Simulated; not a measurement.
# C₂H₆Cl₂F₂O₂W: one molecule under many settings

How do the results and run time of C₂H₆Cl₂F₂O₂W respond when the settings are drawn wide?

Program: an electronic-structure code, Gaussian basis. Level of theory: the settings change from run to run. These are calculated values, not measurements.

## (1) The relaxed structure

The geometry comes from an earlier relaxation with PBE0-D4 in a triple-zeta def2 set; it is a stationary point, not always the lowest conformer. W takes a core potential in def2 sets; no spin-orbit term is included.

SMILES `C[O][W]([F])([F])([Cl])([Cl])[O]C`, 15 atoms, charge 0, spin multiplicity 1.

Atoms are counted from 1 here; the program's logs count them from 0.

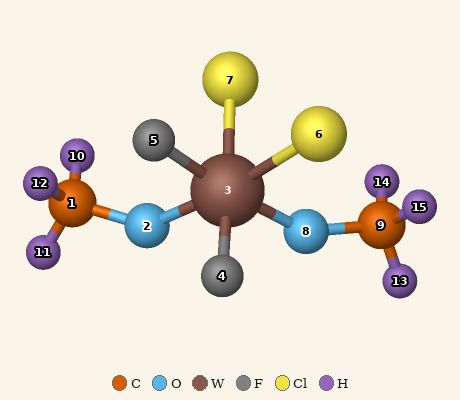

The geometry (carbon orange, oxygen blue, tungsten brown, fluorine grey, chlorine yellow, hydrogen purple); atoms are numbered from 1 in the order of the file.

## (2) RPBE/def2-mTZVP

Set apart from the defaults: multiplicity 3, a point charge of 0.50 e beside it, D3(BJ) with three-body dispersion.

The input, in.yaml:

```yaml
crystal:
  periodic: [false, false, false]
  atoms:
    - {symbol: C, position_ang: [1.902954, 0.024708, -2.002291]}
    - {symbol: O, position_ang: [0.739109, -0.261551, -1.278329]}
    - {symbol: W, position_ang: [-0.495370, 0.597358, -0.227255]}
    - {symbol: F, position_ang: [-1.888368, 0.201147, -1.399025]}
    - {symbol: F, position_ang: [-0.136518, 2.148795, -1.211201]}
    - {symbol: Cl, position_ang: [-1.928094, 1.932677, 1.024531]}
    - {symbol: Cl, position_ang: [1.260985, 1.203083, 1.193241]}
    - {symbol: O, position_ang: [-0.889812, -0.796359, 0.873826]}
    - {symbol: C, position_ang: [-1.229782, -1.252904, 2.147431]}
    - {symbol: H, position_ang: [2.720377, 0.183518, -1.291590]}
    - {symbol: H, position_ang: [2.131478, -0.820442, -2.652647]}
    - {symbol: H, position_ang: [1.752252, 0.932084, -2.592947]}
    - {symbol: H, position_ang: [-1.563498, -2.289057, 2.079392]}
    - {symbol: H, position_ang: [-0.347708, -1.182229, 2.789877]}
    - {symbol: H, position_ang: [-2.027994, -0.620838, 2.547017]}
basis:
  gaussian: {orbitals: def2-mTZVP, point_charges: [{charge: 0.50, position_ang: [6.430, -0.597, 0.634]}]}
magnetization: {spin_polarized: true, initial_magnetization: 2}
hamiltonian: {xc: {name: RPBE}, dispersion: d3bjatm}
output: {forces: true}
```

Launch:

```bash
$ dft run in.yaml --threads 4 --pin off --events-out ev --progress --plain --max-ram 41984MiB --backend cpu
```

What it wrote:

```text
Functional definition: RPBE
  name "RPBE"
  cite "Hammer, Hansen & Nørskov, Phys. Rev. B 59, 7413 (1999) doi:10.1103/PhysRevB.59.7413"
  cite "Perdew, Burke & Ernzerhof, Phys. Rev. Lett. 77, 3865 (1996) doi:10.1103/PhysRevLett.77.3865"
  parameter kappa = 0.804
  parameter beta = 0.06672455060314922
  exchange = rpbe_x(kappa = kappa, mu = beta*pi^2/3)
  correlation = pbe_c(beta = beta)
2022 factors; their error is unknown
mean field evaluation 1: about -38556.1531 eV, gradient 7.4e1 eV
mean field evaluation 2: about -38298.3688 eV, gradient 2.4e2 eV
mean field evaluation 4: about -38570.0134 eV, gradient 4.4e1 eV
mean field evaluation 8: about -38575.9935 eV, gradient 1.3e1 eV
mean field evaluation 16: about -38577.2840 eV, gradient 2.4e-1 eV
mean field evaluation 32: about -38577.2030 eV, gradient 7.3e-4 eV
mean field evaluation 64: about -38575.2677 eV, gradient 9.6e0 eV
mean field evaluation 96: about -38576.2127 eV, gradient 3.1e0 eV
mean field evaluation 128: about -38577.1948 eV, gradient 7.7e-1 eV
mean field -38577.20300172 eV, -1417.6860617460 hartree, gradient 3.5e-6 eV, S^2 2.003920; 10 other end points of the search recorded, 0 dependent functions left out
the calculation of the forces begins
reference -38577.20305968 eV, -1417.6860638759 hartree; 51, 49 occupied and 171, 173 virtual orbitals, 2022 factors
Total energy: -38580.07234141 eV, -1417.7915080346 hartree
Atom 0 at     1.902954     0.024708    -2.002291 Å, force    -0.110353     0.114835     0.218703 eV/Å
Atom 1 at     0.739109    -0.261551    -1.278329 Å, force     2.176974    -2.300904    -2.551801 eV/Å
Atom 2 at    -0.495370     0.597358    -0.227255 Å, force    -0.737525     0.853334     1.426488 eV/Å
Atom 3 at    -1.888368     0.201147    -1.399025 Å, force    -1.634376    -0.498711    -1.534713 eV/Å
Atom 4 at    -0.136518     2.148795    -1.211201 Å, force     0.373451     1.267561    -0.658859 eV/Å
Atom 5 at    -1.928094     1.932677     1.024531 Å, force    -1.225917     1.167562     1.169598 eV/Å
Atom 6 at     1.260985     1.203083     1.193241 Å, force     0.882985     0.403022     0.977808 eV/Å
Atom 7 at    -0.889812    -0.796359     0.873826 Å, force    -0.054205    -0.936462     0.609122 eV/Å
Atom 8 at    -1.229782    -1.252904     2.147431 Å, force    -0.070214     0.015924     0.199680 eV/Å
Atom 9 at     2.720377     0.183518    -1.291590 Å, force     0.385043     0.085461     0.001318 eV/Å
Atom 10 at     2.131478    -0.820442    -2.652647 Å, force     0.116829    -0.252261    -0.181459 eV/Å
Atom 11 at     1.752252     0.932084    -2.592947 Å, force     0.000098     0.272151    -0.117689 eV/Å
Atom 12 at    -1.563498    -2.289057     2.079392 Å, force    -0.102064    -0.280938     0.053038 eV/Å
Atom 13 at    -0.347708    -1.182229     2.789877 Å, force     0.182131    -0.020549     0.229075 eV/Å
Atom 14 at    -2.027994    -0.620838     2.547017 Å, force    -0.193011     0.102587     0.145908 eV/Å
Dipole moment:     0.260705    -0.604759     0.289222 e Å
```

Run time: 26 s. Hardware: 4 threads of AMD EPYC 7R13, shared host.

Largest force 4.068 eV/Å, dipole 3.45 D, ⟨S²⟩ 2.004.

## (3) revPBE/def2-TZVP

Options: charge +1, multiplicity 2, atoms shaken by 0.03 Å, relativity set to none.

The input, in.yaml:

```yaml
crystal:
  periodic: [false, false, false]
  atoms:
    - {symbol: C, position_ang: [1.890464, 0.039997, -2.010777]}
    - {symbol: O, position_ang: [0.782536, -0.250156, -1.245885]}
    - {symbol: W, position_ang: [-0.478082, 0.560712, -0.233344]}
    - {symbol: F, position_ang: [-1.880116, 0.224487, -1.373912]}
    - {symbol: F, position_ang: [-0.131695, 2.187224, -1.196856]}
    - {symbol: Cl, position_ang: [-1.923529, 1.922514, 1.040258]}
    - {symbol: Cl, position_ang: [1.277283, 1.196904, 1.206818]}
    - {symbol: O, position_ang: [-0.950437, -0.842073, 0.834849]}
    - {symbol: C, position_ang: [-1.230248, -1.237907, 2.144992]}
    - {symbol: H, position_ang: [2.752547, 0.188297, -1.260021]}
    - {symbol: H, position_ang: [2.102644, -0.818075, -2.600403]}
    - {symbol: H, position_ang: [1.695385, 0.954450, -2.597113]}
    - {symbol: H, position_ang: [-1.558083, -2.337168, 2.111689]}
    - {symbol: H, position_ang: [-0.358012, -1.178025, 2.757259]}
    - {symbol: H, position_ang: [-2.039602, -0.635209, 2.508433]}
basis:
  gaussian: {orbitals: def2-TZVP}
total_charge: 1
magnetization: {spin_polarized: true, initial_magnetization: 1}
hamiltonian: {xc: {name: revPBE}, pseudopotentials: {relativity: none}}
output: {forces: true}
```

Launch:

```bash
$ dft run in.yaml --threads 4 --pin off --events-out ev --progress --plain --max-ram 41984MiB --backend cuda --devices 0, --max-vram 37GiB
```

What it wrote:

```text
Functional definition: revPBE
  name "revPBE"
  cite "Zhang & Yang, Phys. Rev. Lett. 80, 890 (1998) doi:10.1103/PhysRevLett.80.890"
  cite "Perdew, Burke & Ernzerhof, Phys. Rev. Lett. 77, 3865 (1996) doi:10.1103/PhysRevLett.77.3865"
  parameter kappa = 1.245
  parameter beta = 0.06672455060314922
  exchange = pbe_x(kappa = kappa, mu = beta*pi^2/3)
  correlation = pbe_c(beta = beta)
2074 factors; their error is unknown
mean field evaluation 1: about -38536.3441 eV, gradient 9.2e1 eV
mean field evaluation 2: about -38182.6904 eV, gradient 2.8e2 eV
mean field evaluation 4: about -38548.4072 eV, gradient 7.1e1 eV
mean field evaluation 8: about -38565.5427 eV, gradient 1.5e1 eV
mean field evaluation 16: about -38567.2631 eV, gradient 2.8e-1 eV
mean field evaluation 32: about -38567.2289 eV, gradient 6.0e-4 eV
mean field evaluation 64: about -38567.1875 eV, gradient 2.3e0 eV
mean field evaluation 96: about -38566.8802 eV, gradient 6.0e-1 eV
mean field -38567.22886232 eV, -1417.3195188836 hartree, gradient 4.0e-6 eV, S^2 0.754811; 10 other end points of the search recorded, 0 dependent functions left out
the calculation of the forces begins
reference -38567.22892592 eV, -1417.3195212208 hartree; 50, 49 occupied and 286, 287 virtual orbitals, 2074 factors
Total energy: -38567.22892592 eV, -1417.3195212208 hartree
Atom 0 at     1.890464     0.039997    -2.010777 Å, force     1.873067     1.206764     0.840602 eV/Å
Atom 1 at     0.782536    -0.250156    -1.245885 Å, force    -0.465626    -0.697905     0.366115 eV/Å
Atom 2 at    -0.478082     0.560712    -0.233344 Å, force    -0.417191     0.851105    -1.649268 eV/Å
Atom 3 at    -1.880116     0.224487    -1.373912 Å, force    -0.674211    -0.048325    -0.499516 eV/Å
Atom 4 at    -0.131695     2.187224    -1.196856 Å, force    -0.036758    -0.624646     0.551929 eV/Å
Atom 5 at    -1.923529     1.922514     1.040258 Å, force    -0.190829     0.654856     0.686419 eV/Å
Atom 6 at     1.277283     1.196904     1.206818 Å, force     0.020631     0.377556     0.706221 eV/Å
Atom 7 at    -0.950437    -0.842073     0.834849 Å, force     0.536828     0.133848     0.211223 eV/Å
Atom 8 at    -1.230248    -1.237907     2.144992 Å, force    -1.092774    -2.811289    -0.335019 eV/Å
Atom 9 at     2.752547     0.188297    -1.260021 Å, force    -0.740283    -0.035656    -1.097433 eV/Å
Atom 10 at     2.102644    -0.818075    -2.600403 Å, force     0.372128    -0.928098    -0.961276 eV/Å
Atom 11 at     1.695385     0.954450    -2.597113 Å, force     0.236853    -0.124676    -0.053328 eV/Å
Atom 12 at    -1.558083    -2.337168     2.111689 Å, force     0.260154     1.232907     0.086080 eV/Å
Atom 13 at    -0.358012    -1.178025     2.757259 Å, force     0.979056     0.303814     0.615729 eV/Å
Atom 14 at    -2.039602    -0.635209     2.508433 Å, force    -0.661044     0.509744     0.531521 eV/Å
Dipole moment:     0.514929    -0.707217     0.448157 e Å
```

Wall time 8.5 s (1 × H100 (card shared with other runs) with 4 threads of AMD EPYC 7R13, shared host); peak host memory 0.98 GiB.

Largest force 3.035 eV/Å, ⟨S²⟩ 0.755.

## (4) RPBE/def2-TZVP

This run has high accuracy.

The input, in.yaml:

```yaml
crystal:
  periodic: [false, false, false]
  atoms:
    - {symbol: C, position_ang: [1.902954, 0.024708, -2.002291]}
    - {symbol: O, position_ang: [0.739109, -0.261551, -1.278329]}
    - {symbol: W, position_ang: [-0.495370, 0.597358, -0.227255]}
    - {symbol: F, position_ang: [-1.888368, 0.201147, -1.399025]}
    - {symbol: F, position_ang: [-0.136518, 2.148795, -1.211201]}
    - {symbol: Cl, position_ang: [-1.928094, 1.932677, 1.024531]}
    - {symbol: Cl, position_ang: [1.260985, 1.203083, 1.193241]}
    - {symbol: O, position_ang: [-0.889812, -0.796359, 0.873826]}
    - {symbol: C, position_ang: [-1.229782, -1.252904, 2.147431]}
    - {symbol: H, position_ang: [2.720377, 0.183518, -1.291590]}
    - {symbol: H, position_ang: [2.131478, -0.820442, -2.652647]}
    - {symbol: H, position_ang: [1.752252, 0.932084, -2.592947]}
    - {symbol: H, position_ang: [-1.563498, -2.289057, 2.079392]}
    - {symbol: H, position_ang: [-0.347708, -1.182229, 2.789877]}
    - {symbol: H, position_ang: [-2.027994, -0.620838, 2.547017]}
basis:
  gaussian: {orbitals: def2-TZVP}
hamiltonian: {xc: {name: RPBE}}
accuracy: high
```

The command is unchanged.

What it wrote:

```text
Functional definition: RPBE
  name "RPBE"
  cite "Hammer, Hansen & Nørskov, Phys. Rev. B 59, 7413 (1999) doi:10.1103/PhysRevB.59.7413"
  cite "Perdew, Burke & Ernzerhof, Phys. Rev. Lett. 77, 3865 (1996) doi:10.1103/PhysRevLett.77.3865"
  parameter kappa = 0.804
  parameter beta = 0.06672455060314922
  exchange = rpbe_x(kappa = kappa, mu = beta*pi^2/3)
  correlation = pbe_c(beta = beta)
6102 factors; integrals over basis functions are off by at most 1.5e-7 eV
mean field evaluation 1: about -38561.5749 eV, gradient 1.1e2 eV
mean field evaluation 2: about -38271.0594 eV, gradient 3.7e2 eV
mean field evaluation 4: about -38574.9351 eV, gradient 6.6e1 eV
mean field evaluation 8: about -38582.3831 eV, gradient 1.7e0 eV
mean field evaluation 16: about -38582.3751 eV, gradient 1.4e-2 eV
mean field evaluation 32: about -38582.3751 eV, gradient 1.3e-7 eV
mean field -38582.37506567 eV, -1417.8761315901 hartree, gradient 6.0e-8 eV, S^2 0.000000; 0 other end points of the search recorded, 0 dependent functions left out
reference -38582.37507079 eV, -1417.8761317785 hartree; 50, 50 occupied and 286, 286 virtual orbitals, 6102 factors
Total energy: -38582.37507079 eV, -1417.8761317785 hartree
```

Run time: 6.5 s. Hardware: 1 × H100 (card shared with other runs) with 4 threads of AMD EPYC 7R13, shared host; peak host memory 1.5 GiB.

## (5) PBEsol/def2-TZVPP

This run has charge -1, multiplicity 2.

Changes to in.yaml since step 4:

```diff
@@ -19,4 +19,5 @@
 basis:
-  gaussian: {orbitals: def2-TZVP}
-hamiltonian: {xc: {name: RPBE}}
-accuracy: high
+  gaussian: {orbitals: def2-TZVPP}
+total_charge: -1
+magnetization: {spin_polarized: true, initial_magnetization: 1}
+hamiltonian: {xc: {name: PBEsol}}
```

Launched as before.

What it wrote:

```text
Functional definition: PBEsol
  name "PBEsol"
  cite "Perdew et al., Phys. Rev. Lett. 100, 136406 (2008) doi:10.1103/PhysRevLett.100.136406"
  cite "Perdew, Burke & Ernzerhof, Phys. Rev. Lett. 77, 3865 (1996) doi:10.1103/PhysRevLett.77.3865"
  parent pbesol
  exchange = pbesol_x
  correlation = pbesol_c
2251 factors; their error is unknown
mean field evaluation 1: about -38472.0737 eV, gradient 5.8e1 eV
mean field evaluation 2: about -38306.8856 eV, gradient 2.1e2 eV
mean field evaluation 4: about -38483.5288 eV, gradient 2.6e1 eV
mean field evaluation 8: about -38485.8527 eV, gradient 7.7e-1 eV
mean field evaluation 16: about -38485.8123 eV, gradient 1.9e-2 eV
mean field evaluation 32: about -38485.8123 eV, gradient 1.7e-5 eV
mean field -38485.81230670 eV, -1414.3275156508 hartree, gradient 1.7e-5 eV, S^2 0.752054; 6 other end points of the search recorded, 0 dependent functions left out
reference -38485.81236523 eV, -1414.3275178015 hartree; 51, 50 occupied and 359, 360 virtual orbitals, 2251 factors
Total energy: -38485.81236523 eV, -1414.3275178015 hartree
```

It took 5.5 s on 1 × H100 (card shared with other runs) with 4 threads of AMD EPYC 7R13, shared host; peak host memory 1 GiB.

⟨S²⟩ 0.752.

(Continued in part 2 of 2.)
